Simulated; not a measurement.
# Al_B in BP (F-43m), charge +1, part 2 of 2

Wanted: the geometry of Al_B at charge +1 in BP (F-43m), and the states that it brings. We take a cell of 54 host atoms with 1 B taken out and 1 Al put in.

Plane-wave PAW DFT, r2SCAN; relaxation and single points of a defect supercell at fixed charge in a uniform background.

So far: Set-up; Relaxation, r2SCAN.

## (2) Relaxation, r2SCAN (continued)

Level of this step: plane-wave PAW DFT, r2SCAN; relaxation of all atoms of a defect supercell at fixed charge in a uniform background; PAW set soft_1.

Relaxation path:

```csv
step,energy less that of the first step (eV),largest force component (eV/Å)
1,0.0000,4.9662
2,-3.6521,1.1292
3,-4.0800,0.1675
4,-4.0784,0.1581
5,-4.0849,0.0406
6,-4.0852,0.0205
7,-4.0852,0.0048
8,-4.0852,0.0012
9,-4.0852,0.0016
10,-4.0852,0.0061
11,-4.0852,0.0124
```

Relaxation step 4 was tried and not accepted.

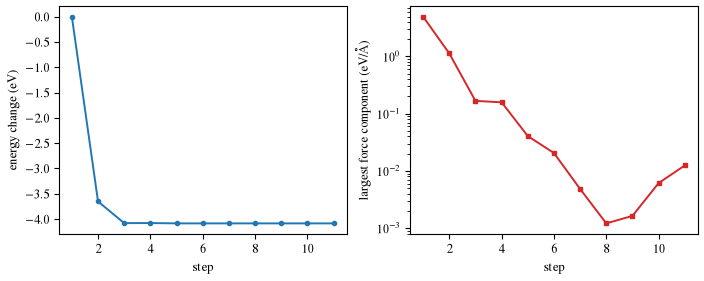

Energy and largest force along the relaxation.

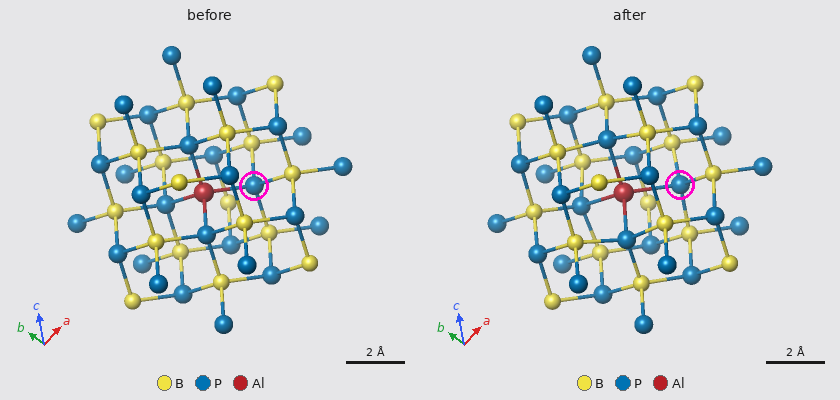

Before and after: the atoms that start within 5 Å of the centre. P40, which moves most, is ringed if it is among them.

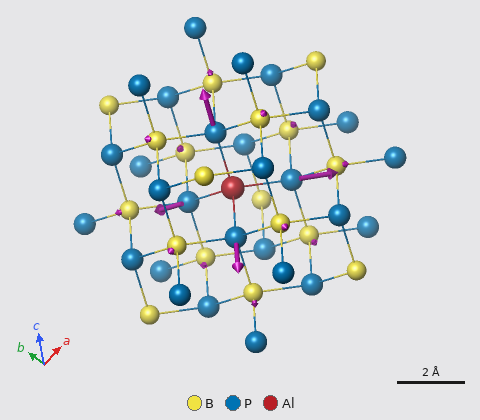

Displacements in the relaxation from the typed sites near the centre, exaggerated, the mean shift taken out; the longest in the cell stands for 0.24 Å.

The atoms that moved most (Å, from the sites as typed, ahead of the random displacement, the mean shift of all atoms taken out):

```csv
atom,dx,dy,dz,length
P40,-0.135,0.142,0.140,0.241
P24,0.136,0.140,-0.130,0.235
P28,0.136,-0.129,0.138,0.233
P22,-0.127,-0.124,-0.125,0.217
B29,0.001,-0.030,-0.029,0.041
B45,-0.028,-0.030,0.000,0.041
B41,-0.028,-0.001,-0.029,0.041
B53,0.028,0.000,0.026,0.039
```

The largest force component ends at 0.0124 eV/Å, within the tolerance of 0.02 eV/Å. The energy fell by 4.09 eV, counted from the randomly displaced start.

Neighbours of Al47 at the end:

```csv
atom,distance (Å)
P22,2.181
P28,2.196
P24,2.199
P40,2.206
B9,3.242
B5,3.242
B25,3.242
B35,3.243
B11,3.244
B37,3.244
B51,3.245
B43,3.245
B53,3.245
B29,3.248
B45,3.249
B41,3.249
```

## (3) Single point on the relaxed structure

This run also reports how far each state near the gap is spread, and the spin density at the nuclei.

The input, qp1_M1.point/input.yaml:

```yaml
crystal:
  checkpoint: "../qp1_M1.relax.run"
  host: checkpoint
total_charge: 1
basis:
  ecutwfc: 500
  xc_grid: 2
hamiltonian:
  xc: r2scan
  pseudopotentials: { kind: paw, paw: { folder: soft_1 } }
kpoints:
  mp_grid: { grid: [2, 2, 2], shift: [0.5, 0.5, 0.5] }
magnetization:
  spin_polarized: true
  initial_magnetization: 1
  spin_locking: { lock_magnetization: hard }
scf:
  occupations: { method: fixed }
  max_iter: 100
output:
  forces: true
  eigenvalues: true
  charged_corrections:
    epsilon: 9.31
    static_epsilon: 9.42
    defect_position: [0.666667, 0.333333, 0.666667]
  eigenstates: { localisation: true }
  populations: true
  efg: {}
  band_densities: [{ bands: [v1, v1] }, { bands: [c1, c1] }]
  write_density: true
  write_potential: true
  volumetric_format: npy
checkpoint:
  read: "../qp1_M1.relax.run"
  write: "../qp1_M1.point.run"
  compress: false
  write_wavefunctions: false
  write_every: 100000
```

Run with:

```bash
dft run input.yaml --threads 4 --pin off --max-ram 7536MiB --backend cpu --events-out ev --progress --plain --runs-dir out
```

Numbers of over 12 decimals in the logs are rounded to 6 here.

The program printed:

```text
[...]
crystal.checkpoint: the structure is that of <dir>, a `relax` run, at its step 11: its result, under r2scan at a charge of 1 e; 54 atoms read, 0 with a starting moment; crystal.structure_sha256 for this input is
[...]
Crystal: 54 atoms, lattice volume = 630.129 Å³
Basis set: ecut = 500 eV, 16049 PW (Γ), exchange–correlation on 144×144×144 points (8 copies of the dense FFT grid, shifted against one another)
Bands: 162, of which v1, the nominal top of the filled ones, is band 108 counted from 1 (107 counted from 0)
Symmetry: 1 space group operations
[...]
k-points: 4 of 8 (time reversal used)
[...]
Stability of the state it starts from, as read at its close in the collinear treatment: not read, because the mixer in use, unlike msr1, does not test its closes by its own steps (another_mixer); its run was given moments
Starting moments: Σ|m| = 1 μB on 54 of 54 sites; this step starts from the density that it was given
[...]
SCF iter   1: F=—  HF=-25141.181279 eV  |F-HF|=—  |Δ(HF+E_count)|=         —  Δρ=8.68e-7 (↑8.66e-7 ↓8.68e-7)  dr2=1.36e-8  dr2_τ=4.65e-11  dr2_m=3.27e-12  M=1.000 μB ∫|m|=1.070 μB  β_m=1.20  ethr=2.01e-11  ⟨swp⟩=3.0  Hψ=3058  notcnv=0
[...]
SCF iter   2: F=-25141.181279 eV  HF=-25141.181279 eV  |F-HF|=2.63e-9  |Δ(HF+E_count)|=   1.96e-9  Δρ=6.64e-7 (↑6.57e-7 ↓6.64e-7)  dr2=7.59e-9  dr2_τ=2.69e-11  dr2_m=3.12e-12  M=1.000 μB ∫|m|=1.070 μB  ethr=6.34e-12  ⟨swp⟩=7.9  Hψ=5737  notcnv=0
SCF 1 converged in 2 iterations: F = -25141.181279 eV  dr2 = 7.59e-9
[...]
this state was not tested for a lower state beside it, because the mixer in use, unlike msr1, does not test its closes by its own steps (another_mixer; see scf.mixing.algorithm and scf.lower_state_search)
SCF converged after 2 iterations
Magnetization: 1.0000 μB (108.0000 up, 107.0000 down)
Absolute magnetization: 1.0718 μB (∫|ρ↑−ρ↓|, with the PAW one-centre terms)
[...]
Per-site moments (μB) at R_I (Å): [(0.00621156, 0.807411), (0.018035, 0.800276), (0.00627609, 0.807691), [... 51 left out ...]
Free energy (F): -25141.181279 eV
[...]
Internal energy: -25141.181279 eV  (E = F + TS)
E sigma→0 (E₀):  -25141.181279 eV
Fermi energy:    9.296829 (↑ 9.231087, ↓ 9.296829) eV
[...]
--- Forces (eV/Å), atoms counted from 1 ---
  atom   1  B     -0.00081819     0.00120012     0.00040372
  atom   2  P      0.00189005    -0.00108796    -0.00169285
  [... 2 atoms left out ...]
  atom   5  B     -0.00488250     0.00402706    -0.00123798
  [... 16 atoms left out ...]
  atom  22  P      0.00305845    -0.00285638     0.00184738
  [... 1 atom left out ...]
  atom  24  P      0.00200000    -0.00699268     0.00231971
  atom  25  B     -0.00216560     0.00372298    -0.00038348
  [... 2 atoms left out ...]
  atom  28  P      0.00528193    -0.00461428    -0.00023257
  [... 8 atoms left out ...]
  atom  37  B     -0.00454171     0.00127260    -0.00082127
  [... 2 atoms left out ...]
  atom  40  P      0.00852877    -0.00897859    -0.00539288
  atom  41  B     -0.00226987    -0.00151006    -0.00051222
  [... 1 atom left out ...]
  atom  43  B     -0.00066758     0.00302472    -0.00025038
  [... 3 atoms left out ...]
  atom  47  Al    -0.00595676     0.01248444     0.00406951
  [... 7 atoms left out ...]
  max |Σ_I F_I| component: 2.70e-3 eV/Å
--- PAW observables at the nuclei: V_zz in 10²¹ V/m², potentials from the cell's mean, atoms counted from 1 ---
  [... 8 lines on atoms farther from the defect left out ...]
  atom   5  B  V_zz =    -0.073850   η = 0.9140   by run symmetry: allowed
            electrostatic potential = -325.946644 V   contact ρ = 485.103775 e/Å³   contact ρ_s (e/Å³): all electrons +0.007157, valence +0.026313
  [... 32 lines on atoms farther from the defect left out ...]
  atom  22  P  V_zz =    -5.682600   η = 0.0653   by run symmetry: allowed
[...]
atom  24  P  V_zz =    -4.070260   η = 0.1694   by run symmetry: allowed
[...]
atom  25  B  V_zz =    +0.146720   η = 0.1952   by run symmetry: allowed
[...]
atom  28  P  V_zz =    -4.334433   η = 0.1685   by run symmetry: allowed
[...]
atom  37  B  V_zz =    -0.103501   η = 0.6943   by run symmetry: allowed
[...]
atom  40  P  V_zz =    -3.365880   η = 0.0856   by run symmetry: allowed
[...]
atom  41  B  V_zz =    -0.234339   η = 0.1653   by run symmetry: allowed
[...]
atom  43  B  V_zz =    -0.148529   η = 0.2918   by run symmetry: allowed
[...]
atom  47  Al V_zz =    -1.000586   η = 0.7197   by run symmetry: allowed
[...]
--- Charged-cell corrections in eV (Makov–Payne, q = +1.000 e, ε = 9.310 of the electrons, 9.420 with the ions) ---
[...]
E_corr1          = +0.260537  (monopole, q²α_M/2εL)
  F Makov-Payne    = n/a  (the rows are of the electrons' constant alone; dft place-levels tells what screens the charge)
[...]
--- Band table (eV; the first three rows and the last of 8) ---
[...]
[... further k-points left out ...]
--- Löwdin populations: 54 sites ---
  site symbol       q [e]    m [muB]
     0      B      3.6243     0.0093
     1      P      4.2574     0.0298
  [... 2 atoms left out ...]
     4      B      3.6225     0.0305
  [... 16 atoms left out ...]
    21      P      4.5555     0.0098
  [... 1 atom left out ...]
    23      P      4.5333     0.0575
    24      B      3.6208     0.0329
  [... 2 atoms left out ...]
    27      P      4.5370     0.0514
  [... 8 atoms left out ...]
    36      B      3.6253     0.0248
  [... 2 atoms left out ...]
    39      P      4.5240     0.0731
    40      B      3.6283     0.0174
  [... 1 atom left out ...]
    42      B      3.6292     0.0176
  [... 3 atoms left out ...]
    46     Al      2.5637     0.0460
  [... 7 atoms left out ...]
  spilling = 0.008276 (of n_electrons = 215.000000)
--- Band densities, each state counted as filled ---
  window                                       electrons  max residual (eV)  cut levels
  bands: [v1, v1]                    1.000000 + 1.000000             1.1e-5           0
  bands: [c1, c1]                    1.000000 + 1.000000             1.1e-5           0
```

Wall time 48 s (4 threads of Arm Neoverse V2, shared host); peak memory 3 GiB; 3.1 min of CPU time.

States next to the filling edge at the first k-point, on the run's own zero (eigenstates.tsv). The participation number counts the atoms that a state is spread over, of 54; bands count from 0.

```csv
spin,band,energy (eV),occupation,participation,largest share on,share
down,101,7.938,1.00,42.6,P42,0.04
down,102,7.962,1.00,42.1,P30,0.05
down,103,8.410,1.00,34.7,P28,0.08
down,104,8.441,1.00,35.4,P40,0.09
down,105,8.489,1.00,30.3,P22,0.10
down,106,9.297,1.00,38.0,P28,0.07
down,107,9.351,0.00,37.3,P40,0.08
down,108,11.156,0.00,53.5,Al47,0.02
down,109,11.191,0.00,53.1,P2,0.02
down,110,11.191,0.00,53.2,P32,0.02
down,111,11.483,0.00,51.3,P42,0.03
up,102,7.902,1.00,41.6,P30,0.05
up,103,8.338,1.00,34.5,P28,0.08
up,104,8.341,1.00,35.0,P40,0.09
up,105,8.467,1.00,31.2,P22,0.10
up,106,9.217,1.00,41.7,P28,0.06
up,107,9.231,1.00,42.5,P40,0.06
up,108,11.133,0.00,53.5,Al47,0.02
up,109,11.167,0.00,53.1,P2,0.02
up,110,11.174,0.00,53.1,P32,0.02
up,111,11.462,0.00,51.4,P30,0.03
up,112,11.467,0.00,51.3,P42,0.03
```

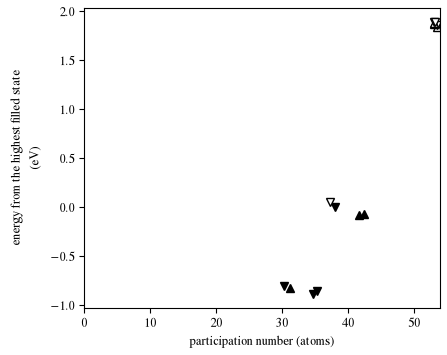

States next to the filling edge at the first k-point: energy against spread. Filled marks are occupied, open marks empty; triangles up and down are the spins.

Valence electrons by atom (Löwdin), nearest atoms first, with the excess over far atoms of the same element, which can also hold differences between inequivalent host sites (the log counts sites from 0):

```csv
atom,distance from the centre (Å),electrons,excess
Al47,0.01,2.564,-
P22,2.18,4.556,0.286
P24,2.19,4.533,0.264
P28,2.20,4.537,0.268
P40,2.21,4.524,0.255
B37,3.23,3.625,0.004
B25,3.24,3.621,0.000
B5,3.24,3.623,0.002
```

The atoms' spheres hold 0.56 of the 1 μB, none over 0.03 μB.

Contact couplings A = (2/3) μ0 ge μB gN μN ρs / (2S h), for each element's most abundant magnetic isotope:

```csv
atom,isotope,distance from the centre (Å),contact spin density (e/Å³),A (MHz)
P40,31P,2.21,0.138,37.1
P24,31P,2.19,0.100,26.9
P28,31P,2.20,0.0857,23.0
P32,31P,4.93,0.0414,11.1
P16,31P,4.95,0.0409,11.0
P2,31P,4.93,0.0408,10.9
P4,31P,4.93,0.0303,8.1
Al47,27Al,0.01,0.0422,7.3
P20,31P,4.94,0.0225,6.0
P34,31P,4.93,0.0191,5.1
```

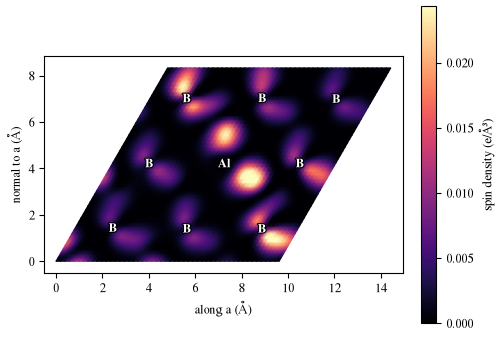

Spin density in the ac plane at fractional y = 0.333, through the centre, with atoms of B and Al within 0.45 Å of it.

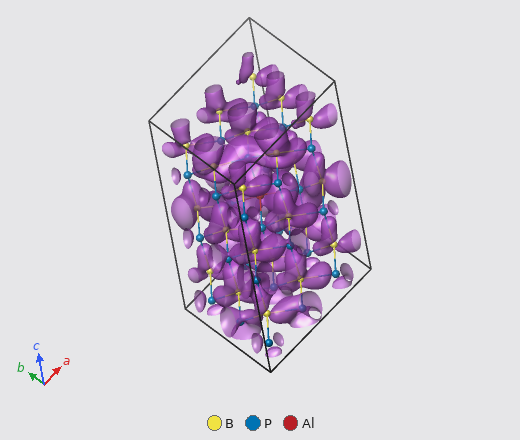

Surface of spin density = 0.003 e/Å³, which holds about 70 % of the integral of its size.

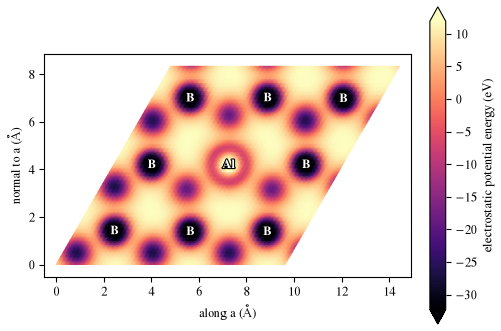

Electrostatic potential energy in the ac plane at fractional y = 0.333, through the centre, with atoms of B and Al within 0.45 Å of it. With pseudopotentials it is smooth inside the atoms' cores, unlike the true potential.

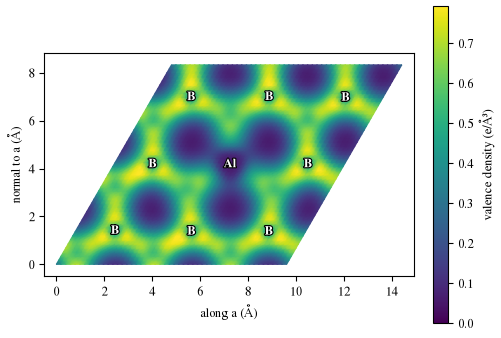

Valence density in the ac plane at fractional y = 0.333, through the centre, with atoms of B and Al within 0.45 Å of it. It is the smooth field of the valence electrons, not physical close to the nuclei.

From the caveats of place-levels on the r2SCAN run of this state at a 2×2×2 shifted mesh, each cut to its opening words:

- charge +1 (1 μB): it parts from the run at its places by a charge that spreads by about 2.5 Å along one vector (1.4 Å or more is wide), by its potential at epsilon 9.31, taken [...]
- charge +1 (1 μB): a band-filling correction moves a carrier to the host's band edge, which changes its energy by -0.391 eV
- charge +1 (1 μB): filled levels lie above empty ones at the fixed electron count
- charge +1 (1 μB): flagged: stability check not made

## (4) Summary of results

```json
{"charge": "+1", "total moment": "1.00 μB, locked in the input", "energy gained in the first finished relaxation of this state as set up": "4.09 eV, from the randomly displaced start", "largest displacement from the ideal sites": "0.24 Å", "neighbours of Al47": "P 2.18, P 2.20, P 2.20, P 2.21, B 3.24, B 3.24, B 3.24, B 3.24, B 3.24, B 3.24, B 3.24, B 3.25, B 3.25, B 3.25 Å", "move of Al47 off its site": "0.00 Å", "states at the filling edge": "highest filled above lowest empty"}
```

At charge +1 the cell relaxes by 4.09 eV from its start (a figure that depends in part on that start) in its first finished relaxation; after the last one (r2SCAN) atoms stand up to 0.24 Å from the ideal sites. place-levels (r2SCAN) holds charge +1 at 1 μB, and puts (+1/0) at -0.04 eV (with band filling) above the valence top, with a gap of 1.41 eV. The energy fell by 4.085 eV from the randomly displaced start; against the sites as typed, P40 ends farthest off, by 0.24 Å, once the mean shift is taken out. Against a neutral run at the same places, place-levels reads the difference in charge as wide (2.48 Å where it is widest against the cell, wide from 1.36 Å); the carrier so read can be that of either run. Under r2SCAN at a 2×2×2 shifted mesh, the highest filled level lies above the lowest empty one, over k-points or spin channels, which fixed occupations don't describe. Under r2SCAN at a 2×2×2 shifted mesh, the place-levels run that reads this state adds a band-filling term of -0.39 eV, which it does where it finds carriers beyond a band edge of the host. Under r2SCAN the spin or a carrier reads as spread out; as far as it is, those hyperfine couplings shrink as the cell grows and aren't those of a centre alone. Keep in mind: r2SCAN makes the gap too small and tends to spread out bound carriers.

[Logs are printed without paths, hosts, clocks, repeated set-up lines and the standing remarks that a program may print on its own settings, such as how far it seeks lower states.]

[Hosts, paths, dates, database ids (printed as entryN), source tags and the programs' standing remarks are cut or masked in the printed files.]

[A defect's name tells the site on which it was built; relaxed atoms can leave that site.]

[For some hosts the program warned that the k-mesh of the response run may be too coarse for force constants and the static dielectric constant; such warnings are not shown here.]
